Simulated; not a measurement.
**CBrF3 (P2_1/c): the gap up the ladder of methods**

What gap does each level of theory give for CBrF3 (P2_1/c), and in what time?

Method: density functionals, hybrids and G0W0, plane waves, PAW.

## (1) Set-up

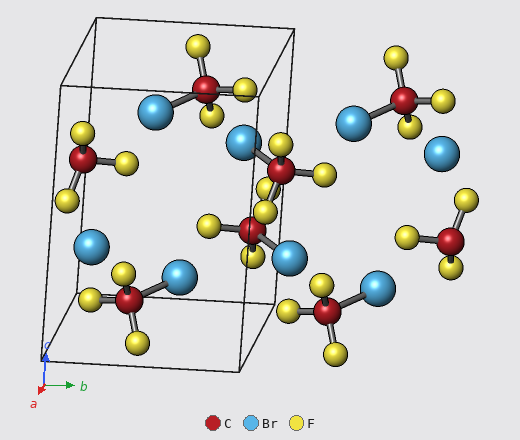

The starting structure, seen slightly off an axis (carbon red, bromine blue, fluorine yellow). 1×2×1 cells are drawn. Bonds to atoms that aren't drawn are left out.

Geometry: measured cell, ions relaxed with PBE. The runs that relaxed it are not among those shown.

The logs state that the PAW files were generated under PBE.

## (2) LDA on the 4×4×4 mesh

This step: DFT, LDA, plane waves, PAW; PAW set soft_1.

input.yaml

```yaml
crystal:
  lattice:
    - [7.9616, 0.0, 0.0]
    - [0.0, 5.8533, 0.0]
    - [-3.0148630402, 0.0, 7.5675568613]
  atoms:
    - { symbol: C, position: [0.8019228836, 0.1087765861, 0.6875466131] }
    - { symbol: C, position: [0.1980771164, 0.6087765861, 0.8124533869] }
    - { symbol: C, position: [0.1980771164, 0.8912234139, 0.3124533869] }
    - { symbol: C, position: [0.8019228836, 0.3912234139, 0.1875466131] }
    - { symbol: Br, position: [0.6476672577, 0.8868198133, 0.741661624] }
    - { symbol: Br, position: [0.3523327423, 0.3868198133, 0.758338376] }
    - { symbol: Br, position: [0.3523327423, 0.1131801867, 0.258338376] }
    - { symbol: Br, position: [0.6476672577, 0.6131801867, 0.241661624] }
    - { symbol: F, position: [0.9620068759, 0.121725103, 0.8217929354] }
    - { symbol: F, position: [0.0379931241, 0.621725103, 0.6782070646] }
    - { symbol: F, position: [0.0379931241, 0.878274897, 0.1782070646] }
    - { symbol: F, position: [0.9620068759, 0.378274897, 0.3217929354] }
    - { symbol: F, position: [0.7241975736, 0.3156138772, 0.6613413935] }
    - { symbol: F, position: [0.2758024264, 0.8156138772, 0.8386586065] }
    - { symbol: F, position: [0.2758024264, 0.6843861228, 0.3386586065] }
    - { symbol: F, position: [0.7241975736, 0.1843861228, 0.1613413935] }
    - { symbol: F, position: [0.8298667462, 0.0478050269, 0.5413839642] }
    - { symbol: F, position: [0.1701332538, 0.5478050269, 0.9586160358] }
    - { symbol: F, position: [0.1701332538, 0.9521949731, 0.4586160358] }
    - { symbol: F, position: [0.8298667462, 0.4521949731, 0.0413839642] }
kpoints:
  mp_grid: { grid: [4, 4, 4] }
  band_path:
    path:
      - [0.0, 0.0, 0.0]
      - [0.0, 0.5, 0.0]
      - [0.0, 0.5, 0.5]
      - [0.0, 0.0, 0.5]
      - [-0.5, 0.0, 0.5]
      - [-0.5, 0.5, 0.5]
      - [-0.5, 0.5, 0.0]
      - [-0.5, 0.0, 0.0]
      - [-0.5, 0.35, 0.0]
      - [0.0, 0.0, 0.15]
    npoints: 1
hamiltonian:
  xc: lda
  pseudopotentials: { kind: paw, paw: { folder: soft_1 }, xc_functional: pbe }
scf:
  occupations: { method: fixed }
  n_extra_bands: 10
output:
  eigenvalues: true
  forces: true
  stress: true
```

Run with:

```console
> dft run input.yaml --threads 2 --pin off --max-ram 92160MiB --backend cuda --events-out ev --progress --plain --runs-dir out --devices 1 --max-vram 13GiB
```

Numbers of over 12 decimals in the logs are rounded to 6 here.

The log of the run:

```text
scf.n_extra_bands = 10 over 64 filled bands (N_el = 128.0): the run solves 74 bands
GPUs: using 1 of 1 available (devices: 1).
Engine: dft, x86_64-unknown-linux-gnu
Pseudopotentials: kind: paw
Pseudopotential: C, paw, valence charge 4, recommended cutoff 420 eV (normal), soft_1/C.paw
Pseudopotential: Br, paw, valence charge 7, recommended cutoff 420 eV (normal), soft_1/Br.paw
Pseudopotential: F, paw, valence charge 7, recommended cutoff 420 eV (normal), soft_1/F.paw
Functional definition: SPW92
  exchange = slater_x
  correlation = pw_c
device memory: the entry about to start is reckoned to put 4.5 GiB on a device that reports 53.5 GiB free (of which the cap on the GPU budget leaves the run 13.0 GiB)
GPU FFT provider: cuFFT
GPU libraries: cuBLAS 13.8.2, cuFFT 12.4.0, cuSOLVER 12.3.4
Crystal: 20 atoms, lattice volume = 352.661 Å³
Basis set: ecut = 420 eV, 6897 PW (Γ)
Bands: 74, of which v1, the nominal top of the filled ones, is band 64 counted from 1 (63 counted from 0)
Symmetry: 4 space group operations
Space group: P21/c (ITA 14), of the structure as read, at distance tolerance 7.1e-5 Å
k-points: 30 of 64
Non-local potential: C, projectors of the file, l = 0: 2, l = 1: 2, l = 2: 1
Non-local potential: Br, projectors of the file, l = 0: 2, l = 1: 2, l = 2: 2
Non-local potential: F, projectors of the file, l = 0: 2, l = 1: 2, l = 2: 1
PAW form: soft (Blöchl's): semilocal exchange-correlation on the pseudo side does not see the compensation charge
PAW frozen core: C, regenerated for the run's functional, and the local potential with it (the file was generated under x = pbe(κ = 0.804, μ = 0.219515), c = pbe(β = 0.066725))
PAW frozen core: Br, regenerated for the run's functional, and the local potential with it (the file was generated under x = pbe(κ = 0.804, μ = 0.219515), c = pbe(β = 0.066725))
PAW frozen core: F, regenerated for the run's functional, and the local potential with it (the file was generated under x = pbe(κ = 0.804, μ = 0.219515), c = pbe(β = 0.066725))
PAW one-centre angular grid: C, 110 points (default); XC on 64 Gauss nodes
PAW one-centre angular grid: Br, 110 points (default); XC on 64 Gauss nodes
PAW one-centre angular grid: F, 110 points (default); XC on 64 Gauss nodes
Initial density: superposition of atomic densities (chi_scale 0.1, normalization cell, long waves kept (reshape's long-wave potential 0.82 eV rms))
Initial wavefunctions: pseudopotential atomic-orbital guess
GPU buffer pool allocated for 129600 grid points (all kernels)
GPU transforms: local potential and band sums: pruned to the plane-wave sphere, on 54×40×60
Functional: x = slater, c = lda
SCF iter   1: F=—  HF=-21270.392784 eV  |F-HF|=—  |Δ(HF+E_count)|=         —  Δρ=6.93e-2  dr2=1.54e1  ethr=3.10e-3  ⟨swp⟩=5.0  Hψ=7742  notcnv=0  defer=184
preconditioner: auto → Resta (q_TF=auto, 2.304 Å⁻¹)  ε∞=3.2  [insulator: Δε(μ)=5.486 eV  Ē_g=15.147 eV  n_scr=66 (ndim 8)  ℏωp=22.4 eV  f_vac=0.154  ε∞_Penn≈3.2]
SCF iter   2: F=—  HF=-21265.974010 eV  |F-HF|=—  |Δ(HF+E_count)|=    4.42e0  Δρ=3.26e-2  dr2=2.59e0  ethr=3.10e-3  ⟨swp⟩=3.0  Hψ=4107  notcnv=0  defer=215
SCF iter   3: F=—  HF=-21265.142933 eV  |F-HF|=—  |Δ(HF+E_count)|=   8.31e-1  Δρ=1.13e-2  dr2=4.32e-1  ethr=2.02e-3  ⟨swp⟩=2.0  Hψ=4121  notcnv=0  defer=199
SCF iter   4: F=—  HF=-21265.006232 eV  |F-HF|=—  |Δ(HF+E_count)|=   1.37e-1  Δρ=3.65e-3  dr2=5.26e-2  ethr=3.37e-4  ⟨swp⟩=2.0  Hψ=3717  notcnv=0  defer=240
SCF iter   5: F=—  HF=-21264.992878 eV  |F-HF|=—  |Δ(HF+E_count)|=   1.34e-2  Δρ=1.20e-3  dr2=6.05e-3  ethr=4.11e-5  ⟨swp⟩=2.0  Hψ=4081  notcnv=0  defer=240
SCF iter   6: F=—  HF=-21264.992660 eV  |F-HF|=—  |Δ(HF+E_count)|=   2.18e-4  Δρ=2.47e-4  dr2=2.44e-4  ethr=4.72e-6  ⟨swp⟩=2.0  Hψ=3420  notcnv=0  defer=240
SCF iter   7: F=—  HF=-21264.992715 eV  |F-HF|=—  |Δ(HF+E_count)|=   5.46e-5  Δρ=1.70e-4  dr2=6.01e-5  ethr=1.90e-7  ⟨swp⟩=2.0  Hψ=3753  notcnv=0  defer=240
SCF iter   8: F=—  HF=-21264.993102 eV  |F-HF|=—  |Δ(HF+E_count)|=   3.87e-4  Δρ=6.12e-5  dr2=8.95e-6  ethr=4.70e-8  ⟨swp⟩=2.0  Hψ=3720  notcnv=0  defer=195
SCF iter   9: F=—  HF=-21264.993102 eV  |F-HF|=—  |Δ(HF+E_count)|=   2.26e-7  Δρ=1.03e-5  dr2=4.40e-7  ethr=6.99e-9  ⟨swp⟩=2.0  Hψ=3240  notcnv=0  defer=193
SCF iter  10: F=-21264.993102 eV  HF=-21264.993102 eV  |F-HF|=7.93e-9  |Δ(HF+E_count)|=   1.57e-7  Δρ=2.30e-6  dr2=2.15e-8  ethr=7.81e-11  ⟨swp⟩=18.5  Hψ=14770  notcnv=0
SCF 1 converged in 10 iterations: F = -21264.993102 eV  dr2 = 2.15e-8
[...]
device memory: the entry about to start is reckoned to put 2.8 GiB on a device that reports 60.1 GiB free (of which the cap on the GPU budget leaves the run 13.0 GiB)
NSCF: frozen V_eff on 10 k-points
SCF converged after 10 iterations
Free energy (F): -21264.993102 eV
Harris-Foulkes:  -21264.993102 eV  (|F-HF|=7.93e-9)
Internal energy: -21264.993102 eV  (E = F + TS)
E sigma→0 (E₀):  -21264.993102 eV
Fermi energy:    -0.206705 eV
--- Per-component energies (eV) ---
  E_band       = -1181.188667
  E_kinetic    = 3208.413419
  E_local      = -12184.254645  (includes V_loc(G=0)·N_el)
  E_nonlocal   = 1378.578042
  E_hartree    = 4584.381859
  E_xc         = -1849.338945
  E_vxc        = -1813.633057  (∫ρ·V_xc dr)
  E_paw        = -11574.149916  (= ΣΔE_a)
  E_vpaw       = -939.065494  (= ΣTr[D̂ρ^β])
  E_aug_tail   = 0.008461  (compensation charges beyond the density's cutoff)
  E_ewald      = -4831.067773
  E_core_change = 2.436395  (= ΣΔE_core)
  E_smearing   = -0.000000  (= −TS)
  E_closure    = -0.000000  (closes the sum)
  Σ components = -21264.993102   (vs F -21264.993102, Δ=0.00e0)
--- Forces (eV/Å), atoms counted from 1 ---
  atom   1  C      0.32517922     0.30224921    -0.09536644
  atom   2  C     -0.32517922     0.30224921     0.09536644
  atom   3  C     -0.32517922    -0.30224921     0.09536644
  atom   4  C      0.32517922    -0.30224921    -0.09536644
  atom   5  Br     0.25500161     0.28525389    -0.10620558
  atom   6  Br    -0.25500161     0.28525389     0.10620558
  atom   7  Br    -0.25500161    -0.28525389     0.10620558
  atom   8  Br     0.25500161    -0.28525389    -0.10620558
  atom   9  F     -0.55651537    -0.02744742    -0.67108546
  atom  10  F      0.55651537    -0.02744742     0.67108546
  atom  11  F      0.55651537     0.02744742     0.67108546
  atom  12  F     -0.55651537     0.02744742    -0.67108546
  atom  13  F      0.35865588    -0.78637050     0.15025219
  atom  14  F     -0.35865588    -0.78637050    -0.15025219
  atom  15  F     -0.35865588     0.78637050    -0.15025219
  atom  16  F      0.35865588     0.78637050     0.15025219
  atom  17  F     -0.42972290     0.23582860     0.71036179
  atom  18  F      0.42972290     0.23582860    -0.71036179
  atom  19  F      0.42972290    -0.23582860    -0.71036179
  atom  20  F     -0.42972290    -0.23582860     0.71036179
  max |Σ_I F_I| component: 4.44e-16 eV/Å
--- Stress (GPa, compression-positive) ---
       -3.222695       0.000000      -0.062150
        0.000000      -3.328243      -0.000000
       -0.062150      -0.000000      -3.401277
  P = ⅓ Tr σ = -3.3174 GPa (-33.174 kbar)
--- Band table (eV; the first three rows and the last of 30) ---
  k-point 0: bands = [... 60 lower, -0.4235, -0.3378, -0.2893, -0.2702, 4.5678, 4.8608, 5.0136, 5.1915, ... 6 higher]
  k-point 1: bands = [... 60 lower, -0.3863, -0.3764, -0.3408, -0.2436, 4.5970, 4.8018, 5.0833, 5.1928, ... 6 higher]
  k-point 2: bands = [... 60 lower, -0.3961, -0.3961, -0.2826, -0.2826, 4.6847, 4.6847, 5.1705, 5.1705, ... 6 higher]
  k-point 29: bands = [... 60 lower, -0.4990, -0.4990, -0.3337, -0.3337, 4.8509, 4.8509, 5.0276, 5.0276, ... 6 higher]
```

Wall time 17 s (1 × NVIDIA H100 80GB HBM3 (shared by 6 runs) with 2 threads of AMD EPYC 7R13 (Zen 3), shared host); peak memory 0.98 GiB.

This step gave:

| Quantity | Value |
| --- | --- |
| pressure | -3.317 GPa |
| gap | 4.765 eV |
| valence top at | k = (-0.500, 0.350, 0.000) |
| conduction bottom at | Γ |
| least direct gap | 4.825 eV |

Over mesh and listed points the gap is 4.765 eV, from k = (-0.500, 0.350, 0.000) to k = Γ. The least direct gap found is 4.825 eV, at k = (0.000, 0.000, 0.150). On the 4×4×4 mesh alone the same run gives 4.775 eV, so that mesh misses an edge of LDA: 4.775 − 4.765 = +0.010 eV.

## (3) PBEsol on the 4×4×4 mesh

This step: DFT, PBEsol, plane waves, PAW; PAW set soft_1.

Changes to input.yaml since step 2:

```diff
@@ -42,3 +42,3 @@
 hamiltonian:
-  xc: lda
+  xc: pbesol
   pseudopotentials: { kind: paw, paw: { folder: soft_1 }, xc_functional: pbe }
```

The log of the run:

```text
[...]
GPUs: using 1 of 1 available (devices: 1).
[...]
GPU FFT provider: cuFFT
GPU libraries: cuBLAS 13.8.2, cuFFT 12.4.0, cuSOLVER 12.3.4
Crystal: 20 atoms, lattice volume = 352.661 Å³
Basis set: ecut = 420 eV, 6897 PW (Γ), exchange–correlation on 108×80×120 points (8 copies of the dense FFT grid, shifted against one another)
Bands: 74, of which v1, the nominal top of the filled ones, is band 64 counted from 1 (63 counted from 0)
Symmetry: 4 space group operations
[...]
k-points: 30 of 64
[...]
GPU buffer pool allocated for 129600 grid points (all kernels)
[...]
SCF iter   1: F=—  HF=-21536.764595 eV  |F-HF|=—  |Δ(HF+E_count)|=         —  Δρ=6.85e-2  dr2=1.49e1  ethr=3.10e-3  ⟨swp⟩=5.0  Hψ=7748  notcnv=0  defer=184
[...]
atom   8  Br     0.13975256    -0.17003301    -0.06968811
[...]
atom  17  F     -0.21655866     0.10030861     0.33653910
  atom  18  F      0.21655866     0.10030861    -0.33653910
  atom  19  F      0.21655866    -0.10030861    -0.33653910
  atom  20  F     -0.21655866    -0.10030861     0.33653910
  max |Σ_I F_I| component: 5.55e-17 eV/Å
--- Stress (GPa, compression-positive) ---
       -0.518944       0.000000       0.004298
        0.000000      -0.566595      -0.000000
        0.004298      -0.000000      -0.515800
  P = ⅓ Tr σ = -0.5338 GPa (-5.338 kbar)
--- Band table (eV; the first three rows and the last of 30) ---
  k-point 0: bands = [... 60 lower, -0.1984, -0.1158, -0.0685, -0.0522, 4.8957, 5.1805, 5.3860, 5.5183, ... 6 higher]
  k-point 1: bands = [... 60 lower, -0.1626, -0.1514, -0.1189, -0.0262, 4.9242, 5.1232, 5.4396, 5.5210, ... 6 higher]
  k-point 2: bands = [... 60 lower, -0.1708, -0.1708, -0.0637, -0.0637, 5.0096, 5.0096, 5.5063, 5.5063, ... 6 higher]
  k-point 29: bands = [... 60 lower, -0.2742, -0.2742, -0.1111, -0.1111, 5.1890, 5.1890, 5.3502, 5.3502, ... 6 higher]
[key lines of the parts left out:]
SCF converged after 10 iterations
Free energy (F): -21531.909074 eV
Fermi energy:    0.009864 eV
```

Wall time 8.1 s (1 × NVIDIA H100 80GB HBM3 (shared by 6 runs) with 2 threads); peak memory 1 GiB.

This step gave:

```
pressure             : -0.5338 GPa
gap                  : 4.877 eV
valence top at       : k = (-0.500, 0.350, 0.000)
conduction bottom at : Γ
least direct gap     : 4.935 eV
```

Over mesh and listed points the gap is 4.877 eV, from k = (-0.500, 0.350, 0.000) to k = Γ. The least direct gap found is 4.935 eV, at k = (0.000, 0.000, 0.150). On the 4×4×4 mesh alone the same run gives 4.886 eV, so that mesh misses an edge of PBEsol: 4.886 − 4.877 = +0.009 eV. PBEsol against LDA: 4.877 − 4.765 = +0.112 eV, with the same mesh, files and cutoff, and both edges at the same k points.

## (4) PBE on the 4×4×4 mesh

Levels along a band path and on the mesh show where this functional puts the band edges.

This step: DFT, PBE, plane waves, PAW; PAW set soft_1.

Changes to input.yaml since step 3:

```diff
@@ -34,14 +34,15 @@
       - [0.0, 0.0, 0.5]
+      - [0.0, 0.0, 0.0]
       - [-0.5, 0.0, 0.5]
       - [-0.5, 0.5, 0.5]
+      - [0.0, 0.5, 0.0]
       - [-0.5, 0.5, 0.0]
       - [-0.5, 0.0, 0.0]
-      - [-0.5, 0.35, 0.0]
-      - [0.0, 0.0, 0.15]
-    npoints: 1
+      - [0.0, 0.0, 0.0]
+    npoints: 10
 hamiltonian:
-  xc: pbesol
-  pseudopotentials: { kind: paw, paw: { folder: soft_1 }, xc_functional: pbe }
+  xc: pbe
+  pseudopotentials: { kind: paw, paw: { folder: soft_1 } }
 scf:
-  occupations: { method: fixed }
+  occupations: { method: fermi_dirac, width: 0.02 }
   n_extra_bands: 10
@@ -51 +52,5 @@
   stress: true
+  write_density: true
+  write_potential: true
+  elf: true
+  volumetric_format: npy
```

The log of the run:

```text
[...]
GPUs: using 1 of 1 available (devices: 1).
[...]
GPU FFT provider: cuFFT
GPU libraries: cuBLAS 13.8.2, cuFFT 12.4.0, cuSOLVER 12.3.4
Crystal: 20 atoms, lattice volume = 352.661 Å³
Basis set: ecut = 420 eV, 6897 PW (Γ), exchange–correlation on 108×80×120 points (8 copies of the dense FFT grid, shifted against one another)
[...]
k-point 0: bands = [... 60 lower, -0.1499, -0.0677, -0.0212, -0.0044, 4.9616, 5.2392, 5.4454, 5.5725, ... 6 higher]
  k-point 1: bands = [... 60 lower, -0.1134, -0.1029, -0.0718, 0.0205, 4.9895, 5.1835, 5.4964, 5.5749, ... 6 higher]
  k-point 2: bands = [... 60 lower, -0.1218, -0.1218, -0.0171, -0.0171, 5.0729, 5.0729, 5.5603, 5.5603, ... 6 higher]
  k-point 29: bands = [... 60 lower, -0.2237, -0.2237, -0.0637, -0.0637, 5.2536, 5.2536, 5.4068, 5.4068, ... 6 higher]
[key lines of the parts left out:]
SCF converged after 10 iterations
Free energy (F): -21830.083820 eV
Fermi energy:    2.528712 eV
P = ⅓ Tr σ = 1.4166 GPa (14.166 kbar)
```

Wall time 18 s (1 × NVIDIA H100 80GB HBM3 (shared by 6 runs) with 2 threads); peak memory 1.3 GiB.

This step gave:

```
pressure             : 1.417 GPa
gap                  : 4.897 eV
valence top at       : k = (-0.500, 0.350, 0.000)
conduction bottom at : Γ
least direct gap     : 4.954 eV
```

Over mesh and path the gap is 4.897 eV, from k = (-0.500, 0.350, 0.000) to k = Γ. The least direct gap found is 4.954 eV, at k = (0.000, 0.000, 0.150). On the 4×4×4 mesh alone the same run gives 4.906 eV, so that mesh misses an edge of PBE: 4.906 − 4.897 = +0.009 eV. PBE against PBEsol: 4.897 − 4.877 = +0.020 eV, with the same mesh, files and cutoff, and both edges at the same k points.

## (5) PBE+SOC on the 4×4×4 mesh

This run has two-component orbitals with spin-orbit coupling.

This step: DFT, PBE with spin-orbit coupling, plane waves, PAW; PAW set soft_1.

Changes to input.yaml since step 4:

```diff
@@ -34,16 +34,18 @@
       - [0.0, 0.0, 0.5]
-      - [0.0, 0.0, 0.0]
       - [-0.5, 0.0, 0.5]
       - [-0.5, 0.5, 0.5]
-      - [0.0, 0.5, 0.0]
       - [-0.5, 0.5, 0.0]
       - [-0.5, 0.0, 0.0]
-      - [0.0, 0.0, 0.0]
-    npoints: 10
+      - [-0.5, 0.35, 0.0]
+      - [0.0, 0.0, 0.15]
+    npoints: 1
 hamiltonian:
   xc: pbe
-  pseudopotentials: { kind: paw, paw: { folder: soft_1 } }
+  pseudopotentials: { kind: paw_fr, paw: { folder: soft_1 } }
 scf:
-  occupations: { method: fermi_dirac, width: 0.02 }
-  n_extra_bands: 10
+  occupations: { method: fixed }
+  n_extra_bands: 20
+magnetization:
+  noncollinear: true
+  spin_orbit: true
 output:
```

The log of the run:

```text
[...]
GPUs: using 1 of 1 available (devices: 1).
[...]
non-collinear run that drives no moment, with spin-orbit: no starting moment large enough to seed its density (crystal.atoms[].spin), no starting occupations that ask for one, no magnetisation constraint and no magnetic field, so the semilocal B_xc is pinned to zero
[...]
k-point 0: bands = [... 124 lower, 0.0409, 0.0409, 0.0891, 0.0891, 4.9637, 4.9637, 5.2412, 5.2412, ... 16 higher]
  k-point 1: bands = [... 124 lower, 0.0316, 0.0316, 0.0918, 0.0918, 4.9916, 4.9916, 5.1855, 5.1855, ... 16 higher]
  k-point 2: bands = [... 124 lower, 0.0638, 0.0638, 0.0638, 0.0638, 5.0750, 5.0750, 5.0750, 5.0750, ... 16 higher]
  k-point 29: bands = [... 124 lower, -0.0114, -0.0114, 0.0226, 0.0226, 5.2532, 5.2532, 5.2591, 5.2591, ... 16 higher]
[key lines of the parts left out:]
SCF converged after 10 iterations
Magnetization: |M| = 0.0000 μB,  M = (+0.0000, +0.0000, +0.0000) μB
Free energy (F): -21831.563559 eV
Fermi energy:    0.108704 eV
P = ⅓ Tr σ = 1.4432 GPa (14.432 kbar)
```

Run time: 20 s. Hardware: 1 × NVIDIA H100 80GB HBM3 (shared by 6 runs) with 2 threads; peak memory 2.3 GiB; 28 s of CPU time.

Numbers from this step:

| Property | Result |
| --- | --- |
| pressure | 1.443 GPa |
| gap | 4.849 eV |
| valence top at | k = (-0.500, 0.350, 0.000) |
| conduction bottom at | Γ |
| least direct gap | 4.875 eV |

Over mesh and listed points the gap is 4.849 eV, from k = (-0.500, 0.350, 0.000) to k = Γ. The least direct gap found is 4.875 eV, at k = Γ. On the 4×4×4 mesh alone the same run gives 4.855 eV, so that mesh misses an edge of PBE+SOC: 4.855 − 4.849 = +0.006 eV. PBE+SOC against PBE: 4.849 − 4.897 = −0.048 eV, with the same mesh, set of files (read in its fully relativistic form for the spin-orbit run) and cutoff, and both edges at the same k points. The spin-orbit run sees mesh and listed points alone, so its gap is an upper bound: the coupling can move an edge off these points, and the change over the zone, its sign included where it is small, is not known.

(Continued in part 2 of 3.)

[Paths, hosts, dates, memory and timing lines, banners, echoed tables and standing remarks are left out of the program output.]

[Logs are printed without paths, hosts, clocks, repeated set-up lines and the standing remarks that a program may print on its own settings, such as how far it seeks lower states.]

[Runs of the session that timed out or met a known fault of the program may be left out.]

[Cells called generated may have been cut or substituted from an entry of the Crystallography Open Database or the Materials Project.]

[Hosts, paths, dates, database ids (printed as entryN), source tags and the programs' standing remarks are cut or masked in the printed files.]

[Where an RPA ε∞ is given, it is that of the G0W0 mesh and is not shown converged in it. Names of k-points follow the symmetry that the program found, which can be lower than the space group named. Band edges on a path are those of the sampled points; other points can move an edge, and change direct to indirect where valleys lie close.]

[Hybrid gaps are those of their k-mesh and are not shown converged in it.]
